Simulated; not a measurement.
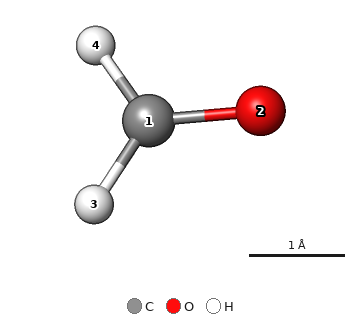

**Figure 1.** The structure as given in the input (ball-and-stick view, seen at a tilt; atoms are numbered from 1 in the order of the input).

Run report: CH2O, single-point calculation

System: CH2O.
Method: RKS r2SCAN-D4/def2-TZVPPD.

The geometry is one partner of a complex, in the basis of both. The input adds 6 ghost centres (basis functions without nuclei or electrons, not drawn) at the places of a partner molecule, so the energy is that in the basis of the pair. The geometry comes from this level: PBE0-D4/def2-TZVP.

Input file:
```yaml
crystal:
  periodic: [false, false, false]
  atoms:
    - {symbol: C, position_ang: [-0.231870, 0.077909, 2.192014]}
    - {symbol: O, position_ang: [0.961300, 0.019751, 2.084496]}
    - {symbol: H, position_ang: [-0.897134, 0.082935, 1.309831]}
    - {symbol: H, position_ang: [-0.717380, 0.129269, 3.188387]}
basis:
  gaussian:
    orbitals: "def2-TZVPPD.json"
    ghost_atoms:
      - {symbol: C, position_ang: [0.505398, -0.067089, -1.412330]}
      - {symbol: O, position_ang: [-0.859985, 0.009057, -1.048162]}
      - {symbol: H, position_ang: [1.081564, -0.063563, -0.487335]}
      - {symbol: H, position_ang: [0.816431, 0.791153, -2.019477]}
      - {symbol: H, position_ang: [0.732889, -0.988864, -1.960559]}
      - {symbol: H, position_ang: [-1.391112, 0.009441, -1.846764]}
hamiltonian: {xc: r2scan, dispersion: d4}
```

Run on 4 threads of Arm Neoverse V2, 23 GiB of memory available, shared host.

Run as:
```bash
dft run in.yaml --threads 4 --pin off --events-out ev --progress --plain --max-ram 9574MiB
```

The program's output:
```
Functional definition: r2SCAN
  name "r2SCAN"
  cite "Furness, Kaplan, Ning, Perdew & Sun, J. Phys. Chem. Lett. 11, 8208 (2020) doi:10.1021/acs.jpclett.0c02405"
  cite "Furness, Kaplan, Ning, Perdew & Sun, J. Phys. Chem. Lett. 11, 9248 (2020) doi:10.1021/acs.jpclett.0c03077"
  parent r2scan
  parameter k0 = 0.174
  parameter k1 = 0.065
  parameter a1 = 4.9479
  exchange = r2scan_x(k0 = k0, k1 = k1, a1 = a1)
  correlation = r2scan_c
1022 factors; their error is unknown
mean field evaluation 1: about -3111.9958 eV, gradient 4.3e1 eV
mean field evaluation 2: about -3102.8301 eV, gradient 8.1e1 eV
mean field evaluation 4: about -3115.3486 eV, gradient 2.6e0 eV
mean field evaluation 8: about -3115.3524 eV, gradient 5.7e-2 eV
mean field -3115.35238969 eV, -114.4870886594 hartree, gradient 4.0e-5 eV, S^2 0.000000; 0 other end points of the search recorded, 0 dependent functions left out
reference -3115.35240368 eV, -114.4870891734 hartree; 8, 8 occupied and 248, 248 virtual orbitals, 1022 factors
Total energy: -3115.35799919 eV, -114.4872948048 hartree
```

Results in brief:

```tsv
quantity	value
outcome	converged
total energy	−3115.3580 eV
mean-field energy	−3115.3524 eV
dispersion energy	−0.0056 eV
SCF solution under orbital rotations	stable
wall time	1.8 s (CPU time 5.9 s)
peak memory	0.48 GiB
```
